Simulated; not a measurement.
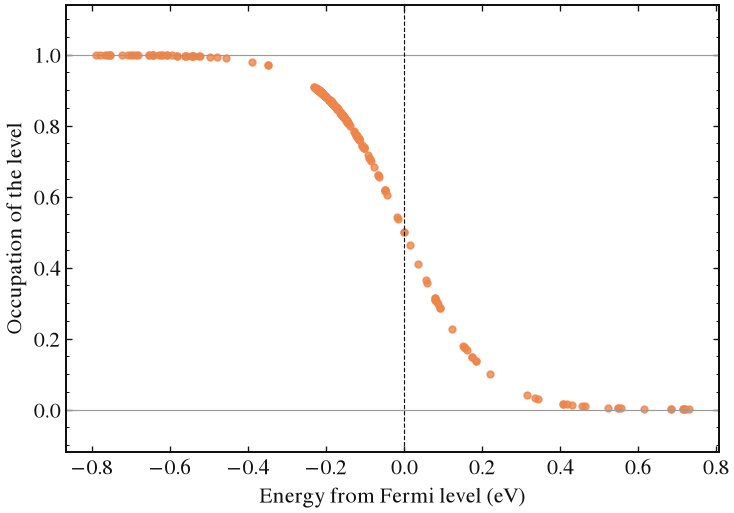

Occupations of the one-electron levels of the k mesh against their energy, from a run on SmSb, space group Fm-3m, 2 atoms in the cell, with the program.

Q: Which smearing scheme was used (Fermi-Dirac, Gaussian, Methfessel-Paxton or cold), and about what width?

A: Fermi-Dirac smearing with a width of 0.1 eV. The occupations stay between 0 and 1 and have long exponential tails; the slope at the Fermi level is 1/(4 × width).

Run time: the run behind this (2 atoms in its input) took 18 s on one thread of Arm Neoverse V2. The host was shared, and the program was a development build.
